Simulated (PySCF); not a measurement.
# aminodimethylborane (C₂H₈BN): NMR shifts, electronic excitations and K edges in gas and solvents, part 1 of 2

Aim: compute the NMR shifts, electronic excitations and K edges of aminodimethylborane (C₂H₈BN) (`CB(C)N`), and see what a dielectric continuum does where one was used.

Programs: PySCF 2.14.0, with density-fitted response routines of our own. Each step states its level of theory. These are calculated values for one molecule, in the gas phase or a continuum, unless marked as measured. Atoms count from 0, in the outputs and in this text.

**Measured values to compare with.**

From B. Wrackmeyer, Z. Naturforsch. B 2015, for a solution: ¹¹B shift of B1 in C6D6 against BF3.OEt2 47.1 ppm.

The results are compared with them further down.

## 1. The starting structure

12 atoms, charge 0, multiplicity 1; geometry from: GFN2-xTB.

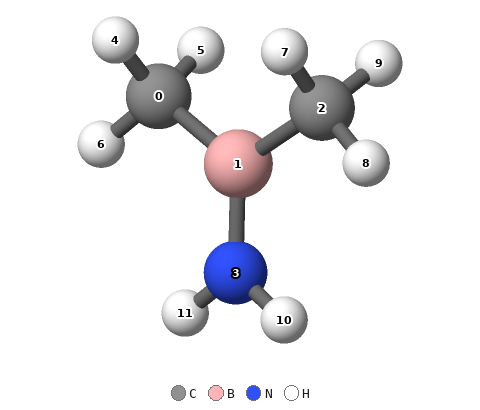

As it starts; carbon grey, boron pink, nitrogen blue, hydrogen white, atoms numbered.

## 2. Geometry optimisation at PBE0-D3(BJ)/def2-SVP

Job settings and geometry (Å):

```
{"job": {"xc": "PBE0", "basis": "def2-SVP", "d3": "d3bj", "grid": 1, "kind": "geom"}, "charge": 0, "multiplicity": 1}
C      1.457015    -0.342312     0.201134
B     -0.033181     0.186974     0.045985
C     -1.250115    -0.828897    -0.064961
N     -0.274281     1.549362    -0.008165
H      1.548884    -1.035360     1.034763
H      1.766443    -0.890393    -0.687082
H      2.179910     0.455769     0.356655
H     -1.248904    -1.544078     0.755013
H     -2.219688    -0.334895    -0.068323
H     -1.182185    -1.413815    -0.980721
H     -1.191645     1.950012    -0.113296
H      0.448946     2.246947     0.047100
```

The program printed:

```text
step   0  E = -160.38389757  max force = 0.015741
step   1  E = -160.38508873  max force = 0.001959
step   2  E = -160.38510988  max force = 0.000736
step   3  E = -160.38511721  max force = 0.000486
step   4  E = -160.38512221  max force = 0.000474
step   5  E = -160.38513505  max force = 0.000408
optimisation converged
```

It took 16 s on 1 thread, shared host.

Step by step:

```
step  energy from step 0 (eV)  largest force component (eV/Å)
   0                   0.0000                          0.8094
   1                  -0.0324                          0.1007
   2                  -0.0330                          0.0378
   3                  -0.0332                          0.0250
   4                  -0.0333                          0.0244
   5                  -0.0337                          0.0210
```

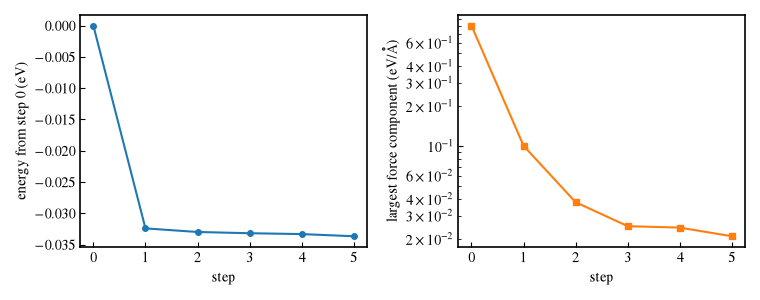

Energy and largest force along the relaxation.

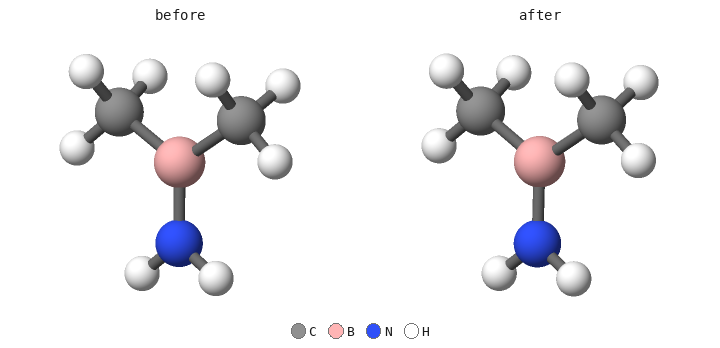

The geometry before (left) and after (right).

Distances of close pairs at the start and the end, largest changes first:

```
 bond  before (Å)  after (Å)  change (Å)
B1–N3       1.385      1.400      +0.016
C0–H5       1.089      1.104      +0.015
C0–H4       1.088      1.103      +0.015
C2–H9       1.089      1.104      +0.015
C2–H7       1.088      1.103      +0.015
C0–H6       1.088      1.101      +0.013
C2–H8       1.088      1.101      +0.013
B1–C2       1.589      1.584      -0.006
```

The end geometry stands in the next job.

```
                         at the end point                value
  point group (found at 0.08 Å tolerance)                  C2v
rotational constants (GHz, main isotopes)  8.191, 7.383, 4.079
                        dipole moment (D)                 1.44
```

## 3. NMR shieldings: PBE0/pcSseg-1 in acetone

Job settings and geometry (Å):

```
{"job": {"kind": "nmr", "xc": "PBE0", "basis": "pcSseg-1", "solvent": "acetone", "pop": true}, "charge": 0, "multiplicity": 1}
C      1.302811    -0.348748     0.160464
B     -0.180474     0.190052     0.029945
C     -1.389745    -0.824425    -0.096453
N     -0.422389     1.569097     0.012057
H      1.391919    -1.030902     1.023104
H      1.564043    -0.952058    -0.726530
H      2.065139     0.438496     0.268907
H     -1.394385    -1.529488     0.752166
H     -2.380790    -0.347096    -0.148257
H     -1.266397    -1.445280    -1.001116
H     -1.348373     1.967851    -0.071812
H      0.312132     2.260704     0.086590
```

Method: GIAO PBE0/pcSseg-1 NMR shielding, non-relativistic, IEF-PCM acetone.

The program printed:

```text
coarse grid: 9280 points
cycle   1  E = -160.3957157680  dE =  1.293e-01  |g| = 5.032e-01  |ddm| = 2.754e+00
cycle   2  E = -160.3835990056  dE =  1.212e-02  |g| = 5.613e-01  |ddm| = 8.406e-01
cycle   3  E = -160.4608989730  dE = -7.730e-02  |g| = 3.878e-02  |ddm| = 4.449e-01
cycle   4  E = -160.4611111803  dE = -2.122e-04  |g| = 2.334e-02  |ddm| = 3.644e-02
cycle   5  E = -160.4612314655  dE = -1.203e-04  |g| = 2.042e-03  |ddm| = 1.437e-02
cycle   6  E = -160.4612323410  dE = -8.755e-07  |g| = 5.090e-04  |ddm| = 1.746e-03
final grid: 87592 points
cycle   7  E = -160.4792778868  dE = -2.377e-05  |g| = 8.111e-03  |ddm| = 1.865e-02
cycle   8  E = -160.4792732208  dE =  4.666e-06  |g| = 9.487e-03  |ddm| = 1.246e-02
cycle   9  E = -160.4792937139  dE = -2.049e-05  |g| = 6.870e-04  |ddm| = 6.270e-03
cycle  10  E = -160.4792938192  dE = -1.053e-07  |g| = 1.394e-04  |ddm| = 4.933e-04
cycle  11  E = -160.4792938234  dE = -4.230e-09  |g| = 1.477e-05  |ddm| = 1.079e-04
cycle  12  E = -160.4792938235  dE = -5.247e-11  |g| = 4.932e-06  |ddm| = 1.820e-05
converged SCF energy = -160.4792938235

GIAO shielding tensors (ppm)
atom      isotropic    diamagn.    paramagn.     s11        s22        s33       span
  0 C      179.349     252.752     -73.403    168.370    175.891    193.785     25.415
  1 B       56.132     190.853    -134.720     23.721     28.671    116.005     92.284
  2 C      179.357     252.505     -73.148    168.386    175.905    193.779     25.393
  3 N      153.101     317.595    -164.495     65.170    190.152    203.980    138.809
  4 H       30.919      30.747       0.173     27.096     29.221     36.441      9.344
  5 H       30.913      30.766       0.147     27.189     29.077     36.472      9.282
  6 H       31.186      31.236      -0.049     27.227     29.382     36.951      9.724
  7 H       30.919      30.525       0.394     27.088     29.237     36.432      9.344
  8 H       31.185      30.779       0.406     27.226     29.380     36.949      9.724
  9 H       30.914      30.522       0.393     27.199     29.062     36.482      9.283
 10 H       27.222      30.463      -3.241     22.309     24.680     34.676     12.367
 11 H       27.222      30.706      -3.484     22.307     24.683     34.677     12.370
```

Wall time 8.6 s (1 thread, shared host).

The references, computed at this level on geometries of the same kind, shield at (ppm): ¹H TMS 31.24, ¹³C TMS 185.4, ¹⁵N NH3 268.4, ¹¹B BF3·OEt2 101.3. Their shielding less the atom's gives the shift. The references are single molecules in the same continuum, so shifts against H2O, NH3, PH3, H3PO4 or CFCl3 are not on the usual liquid scales and can be off by tens of ppm. Atoms listed in one row are averaged.

```
                 atoms                              environment  σ (ppm)  δ (ppm)  measured
                C0, C2                methyl carbon bonded to B    179.4      6.1         –
              H10, H11       hydrogen on a nitrogen bonded to B    27.22     4.02         –
H4, H5, H6, H7, H8, H9  hydrogen on a methyl carbon bonded to B    31.01     0.23         –
                    B1                   boron bonded to 2 C, N     56.1     45.2      47.1
                    N3                nitrogen bonded to B, 2 H    153.1    115.3         –
```

Sources of the measured values: solution, C6D6; B. Wrackmeyer, Z. Naturforsch. B 2015, against BF3.OEt2.

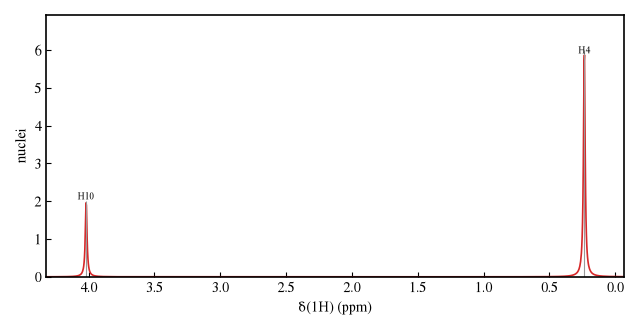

¹H lines at the computed shifts, without couplings. Lines are broadened to a width of 0.02 ppm (Lorentzian).

The run also stored atomic charges by several schemes (e):

```
 atoms  Mulliken    IAO  Hirshfeld  ESP fit
C0, C2     -0.53  -0.57      -0.20    -0.79
    B1      0.36   0.28       0.17     0.90
    N3     -0.45  -0.54      -0.24    -1.18
```

Hirshfeld charges:

```
atom  value (e)
  C0      -0.20
  B1       0.17
  C2      -0.20
  N3      -0.24
  H4       0.04
  H5       0.04
  H6       0.03
  H7       0.04
  H8       0.03
  H9       0.04
 H10       0.13
 H11       0.13
```

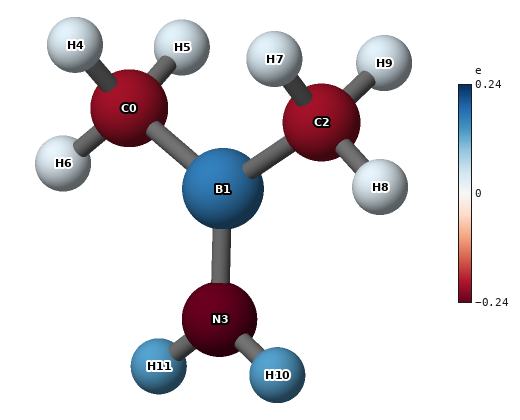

Hirshfeld charges, as colours on the atoms.

Mayer bond orders: C0–B1 1.01, B1–C2 1.01, B1–N3 1.41.

## 4. NMR shieldings: PBE0/pcSseg-1 in chloroform

Same as in step 3 but for these lines:

```diff
@@ -1,2 +1,2 @@
-{"job": {"kind": "nmr", "xc": "PBE0", "basis": "pcSseg-1", "solvent": "acetone", "pop": true}, "charge": 0, "multiplicity": 1}
+{"job": {"kind": "nmr", "xc": "PBE0", "basis": "pcSseg-1", "solvent": "chloroform", "pop": false}, "charge": 0, "multiplicity": 1}
 C      1.302811    -0.348748     0.160464
```

Level: GIAO PBE0/pcSseg-1 NMR shielding, non-relativistic, IEF-PCM chloroform.

The program printed:

```text
coarse grid: 9280 points
cycle   1  E = -160.3940011916  dE =  1.310e-01  |g| = 5.056e-01  |ddm| = 2.754e+00
cycle   2  E = -160.3808363083  dE =  1.316e-02  |g| = 5.667e-01  |ddm| = 8.536e-01
cycle   3  E = -160.4598477104  dE = -7.901e-02  |g| = 3.776e-02  |ddm| = 4.545e-01
cycle   4  E = -160.4600386093  dE = -1.909e-04  |g| = 2.384e-02  |ddm| = 3.626e-02
cycle   5  E = -160.4601641716  dE = -1.256e-04  |g| = 1.908e-03  |ddm| = 1.465e-02
cycle   6  E = -160.4601649174  dE = -7.458e-07  |g| = 4.756e-04  |ddm| = 1.568e-03
final grid: 87592 points
cycle   7  E = -160.4782210408  dE = -2.370e-05  |g| = 8.135e-03  |ddm| = 1.868e-02
cycle   8  E = -160.4782161602  dE =  4.881e-06  |g| = 9.545e-03  |ddm| = 1.257e-02
cycle   9  E = -160.4782369524  dE = -2.079e-05  |g| = 6.842e-04  |ddm| = 6.363e-03
cycle  10  E = -160.4782370568  dE = -1.044e-07  |g| = 1.371e-04  |ddm| = 4.914e-04
cycle  11  E = -160.4782370609  dE = -4.060e-09  |g| = 1.300e-05  |ddm| = 1.021e-04
cycle  12  E = -160.4782370609  dE = -3.791e-11  |g| = 3.972e-06  |ddm| = 1.474e-05
converged SCF energy = -160.4782370609

GIAO shielding tensors (ppm)
atom      isotropic    diamagn.    paramagn.     s11        s22        s33       span
  0 C      179.032     252.584     -73.551    168.055    175.545    193.497     25.442
  1 B       56.060     190.926    -134.866     23.175     28.983    116.022     92.847
  2 C      179.040     252.336     -73.296    168.070    175.559    193.491     25.421
  3 N      153.787     317.388    -163.601     67.218    189.097    205.047    137.830
  4 H       30.903      30.711       0.192     27.084     29.211     36.414      9.331
  5 H       30.899      30.732       0.167     27.180     29.071     36.447      9.267
  6 H       31.213      31.231      -0.018     27.271     29.418     36.950      9.679
  7 H       30.902      30.488       0.414     27.075     29.226     36.406      9.330
  8 H       31.212      30.773       0.439     27.270     29.417     36.949      9.679
  9 H       30.901      30.487       0.414     27.190     29.056     36.457      9.267
 10 H       27.350      30.563      -3.214     22.437     24.837     34.775     12.338
 11 H       27.351      30.806      -3.455     22.436     24.840     34.776     12.340
```

Run time: 6.5 s. Hardware: 1 thread, shared host.

This run: δ C0 6.1, B1 45.1, N3 114.0, H10 3.90, H4 0.24 ppm (means over like atoms).

## 5. Shielding tensors: PBE0/pcSseg-1 in water

Same as in step 4 but for these lines:

```diff
@@ -1,2 +1,2 @@
-{"job": {"kind": "nmr", "xc": "PBE0", "basis": "pcSseg-1", "solvent": "chloroform", "pop": false}, "charge": 0, "multiplicity": 1}
+{"job": {"kind": "nmr", "xc": "PBE0", "basis": "pcSseg-1", "solvent": "water", "pop": false}, "charge": 0, "multiplicity": 1}
 C      1.302811    -0.348748     0.160464
```

Level: GIAO PBE0/pcSseg-1 NMR shielding, non-relativistic, IEF-PCM water.

The program printed:

```text
coarse grid: 9280 points
cycle   1  E = -160.3961362897  dE =  1.289e-01  |g| = 5.027e-01  |ddm| = 2.754e+00
cycle   2  E = -160.3842715508  dE =  1.186e-02  |g| = 5.600e-01  |ddm| = 8.376e-01
cycle   3  E = -160.4611627094  dE = -7.689e-02  |g| = 3.902e-02  |ddm| = 4.426e-01
cycle   4  E = -160.4613800731  dE = -2.174e-04  |g| = 2.323e-02  |ddm| = 3.650e-02
cycle   5  E = -160.4614991364  dE = -1.191e-04  |g| = 2.079e-03  |ddm| = 1.431e-02
cycle   6  E = -160.4615000503  dE = -9.139e-07  |g| = 5.134e-04  |ddm| = 1.790e-03
final grid: 87592 points
cycle   7  E = -160.4795429343  dE = -2.378e-05  |g| = 8.104e-03  |ddm| = 1.864e-02
cycle   8  E = -160.4795383197  dE =  4.615e-06  |g| = 9.473e-03  |ddm| = 1.243e-02
cycle   9  E = -160.4795587391  dE = -2.042e-05  |g| = 6.878e-04  |ddm| = 6.247e-03
cycle  10  E = -160.4795588447  dE = -1.056e-07  |g| = 1.402e-04  |ddm| = 4.941e-04
cycle  11  E = -160.4795588490  dE = -4.287e-09  |g| = 1.531e-05  |ddm| = 1.098e-04
cycle  12  E = -160.4795588490  dE = -5.650e-11  |g| = 5.153e-06  |ddm| = 1.920e-05
converged SCF energy = -160.4795588490

GIAO shielding tensors (ppm)
atom      isotropic    diamagn.    paramagn.     s11        s22        s33       span
  0 C      179.428     252.793     -73.365    168.447    175.980    193.858     25.411
  1 B       56.149     190.835    -134.686     23.852     28.594    116.000     92.149
  2 C      179.436     252.547     -73.110    168.464    175.994    193.852     25.388
  3 N      152.931     317.646    -164.715     64.667    190.414    203.714    139.047
  4 H       30.924      30.756       0.168     27.100     29.224     36.447      9.348
  5 H       30.916      30.774       0.142     27.192     29.079     36.478      9.286
  6 H       31.179      31.236      -0.057     27.215     29.371     36.950      9.735
  7 H       30.923      30.534       0.389     27.092     29.239     36.439      9.347
  8 H       31.178      30.779       0.398     27.214     29.370     36.949      9.735
  9 H       30.918      30.530       0.387     27.201     29.064     36.488      9.287
 10 H       27.190      30.438      -3.248     22.277     24.641     34.652     12.375
 11 H       27.190      30.682      -3.491     22.275     24.644     34.652     12.377
```

Wall time 6.8 s (1 thread, shared host).

This run: δ C0 6.1, B1 45.2, N3 115.7, H10 4.05, H4 0.23 ppm (means over like atoms).

## 6. NMR shieldings: WP04/pcSseg-1 in chloroform

Same as in step 5 but for these lines:

```diff
@@ -1,2 +1,2 @@
-{"job": {"kind": "nmr", "xc": "PBE0", "basis": "pcSseg-1", "solvent": "water", "pop": false}, "charge": 0, "multiplicity": 1}
+{"job": {"kind": "nmr", "xc": "WP04", "basis": "pcSseg-1", "solvent": "chloroform", "pop": false}, "charge": 0, "multiplicity": 1}
 C      1.302811    -0.348748     0.160464
```

Level: GIAO WP04/pcSseg-1 NMR shielding, non-relativistic, IEF-PCM chloroform.

The program printed:

```text
coarse grid: 9280 points
cycle   1  E = -164.7287612856  dE =  1.048e-01  |g| = 8.185e-01  |ddm| = 2.861e+00
cycle   2  E = -164.6170670274  dE =  1.117e-01  |g| = 1.049e+00  |ddm| = 1.369e+00
cycle   3  E = -164.8853806291  dE = -2.683e-01  |g| = 1.121e-01  |ddm| = 8.204e-01
cycle   4  E = -164.8879464880  dE = -2.566e-03  |g| = 3.091e-02  |ddm| = 8.226e-02
cycle   5  E = -164.8881784281  dE = -2.319e-04  |g| = 2.323e-03  |ddm| = 2.193e-02
cycle   6  E = -164.8881795278  dE = -1.100e-06  |g| = 6.268e-04  |ddm| = 1.817e-03
final grid: 87592 points
cycle   7  E = -164.9160306763  dE = -4.369e-05  |g| = 9.279e-03  |ddm| = 2.419e-02
cycle   8  E = -164.9160172804  dE =  1.340e-05  |g| = 1.212e-02  |ddm| = 1.437e-02
cycle   9  E = -164.9160509337  dE = -3.365e-05  |g| = 9.736e-04  |ddm| = 7.892e-03
cycle  10  E = -164.9160511363  dE = -2.026e-07  |g| = 1.889e-04  |ddm| = 6.661e-04
cycle  11  E = -164.9160511440  dE = -7.743e-09  |g| = 1.881e-05  |ddm| = 1.284e-04
cycle  12  E = -164.9160511441  dE = -7.242e-11  |g| = 4.130e-06  |ddm| = 1.504e-05
converged SCF energy = -164.9160511441

GIAO shielding tensors (ppm)
atom      isotropic    diamagn.    paramagn.     s11        s22        s33       span
  0 C      166.901     253.051     -86.150    157.488    163.705    179.509     22.021
  1 B       49.774     192.228    -142.454     17.953     24.625    106.744     88.790
  2 C      166.908     252.718     -85.810    157.503    163.720    179.503     22.000
  3 N      149.854     319.526    -169.672     70.620    180.092    198.850    128.230
  4 H       31.233      31.299      -0.066     27.723     29.743     36.233      8.510
  5 H       31.231      31.369      -0.137     27.815     29.615     36.264      8.449
  6 H       31.530      31.697      -0.167     27.889     30.000     36.701      8.812
  7 H       31.232      31.043       0.189     27.716     29.756     36.226      8.510
  8 H       31.529      31.112       0.417     27.888     29.998     36.700      8.812
  9 H       31.233      31.088       0.145     27.824     29.602     36.272      8.449
 10 H       27.862      30.926      -3.064     22.940     25.745     34.901     11.961
 11 H       27.863      31.243      -3.380     22.939     25.748     34.901     11.962
```

Wall time 7.2 s (1 thread, shared host).

In short: δ C0 6.2, B1 46.4, N3 99.8, H10 3.69, H4 0.22 ppm (means over like atoms).

## 7. Shielding tensors: wB97X-D/pcSseg-1 in chloroform

Same as in step 6 but for these lines:

```diff
@@ -1,2 +1,2 @@
-{"job": {"kind": "nmr", "xc": "WP04", "basis": "pcSseg-1", "solvent": "chloroform", "pop": false}, "charge": 0, "multiplicity": 1}
+{"job": {"kind": "nmr", "xc": "wB97X-D", "basis": "pcSseg-1", "solvent": "chloroform", "pop": false}, "charge": 0, "multiplicity": 1}
 C      1.302811    -0.348748     0.160464
```

With the program's defaults for keys left out, this is: GIAO wB97X-D/pcSseg-1 NMR shielding, non-relativistic, IEF-PCM chloroform.

The program printed:

```text
coarse grid: 9280 points
cycle   1  E = -160.5707957074  dE =  2.428e-01  |g| = 3.953e-01  |ddm| = 2.712e+00
cycle   2  E = -160.5906458723  dE = -1.985e-02  |g| = 3.198e-01  |ddm| = 4.819e-01
cycle   3  E = -160.6123354078  dE = -2.169e-02  |g| = 3.545e-02  |ddm| = 1.984e-01
cycle   4  E = -160.6125859487  dE = -2.505e-04  |g| = 2.184e-02  |ddm| = 3.862e-02
cycle   5  E = -160.6126966574  dE = -1.107e-04  |g| = 1.727e-03  |ddm| = 1.570e-02
cycle   6  E = -160.6126980029  dE = -1.345e-06  |g| = 5.682e-04  |ddm| = 3.190e-03
final grid: 87592 points
cycle   7  E = -160.6326199190  dE = -1.111e-04  |g| = 5.626e-03  |ddm| = 2.670e-02
cycle   8  E = -160.6326213502  dE = -1.431e-06  |g| = 5.627e-03  |ddm| = 6.957e-03
cycle   9  E = -160.6326273601  dE = -6.010e-06  |g| = 3.921e-04  |ddm| = 2.751e-03
cycle  10  E = -160.6326274143  dE = -5.414e-08  |g| = 2.071e-04  |ddm| = 8.023e-04
cycle  11  E = -160.6326274271  dE = -1.277e-08  |g| = 3.540e-05  |ddm| = 2.391e-04
cycle  12  E = -160.6326274277  dE = -6.786e-10  |g| = 6.648e-06  |ddm| = 8.863e-05
converged SCF energy = -160.6326274277

GIAO shielding tensors (ppm)
atom      isotropic    diamagn.    paramagn.     s11        s22        s33       span
  0 C      179.410     252.933     -73.523    169.096    175.850    193.283     24.188
  1 B       57.282     190.372    -133.090     25.101     30.292    116.454     91.352
  2 C      179.422     252.663     -73.241    169.119    175.871    193.275     24.156
  3 N      157.706     317.814    -160.109     74.466    190.047    208.605    134.139
  4 H       31.029      30.897       0.131     27.201     29.332     36.553      9.352
  5 H       31.024      30.924       0.101     27.297     29.192     36.583      9.286
  6 H       31.335      31.394      -0.059     27.334     29.584     37.086      9.752
  7 H       31.028      30.671       0.357     27.193     29.346     36.546      9.353
  8 H       31.334      30.917       0.417     27.334     29.583     37.085      9.751
  9 H       31.027      30.676       0.352     27.308     29.179     36.594      9.286
 10 H       27.569      30.593      -3.025     22.561     25.061     35.084     12.524
 11 H       27.570      30.848      -3.279     22.559     25.064     35.085     12.526
```

It took 8.2 s on 1 thread, shared host.

In short: δ C0 5.9, B1 44.8, N3 108.5, H10 3.79, H4 0.23 ppm (means over like atoms).

(Continued in part 2 of 2.)
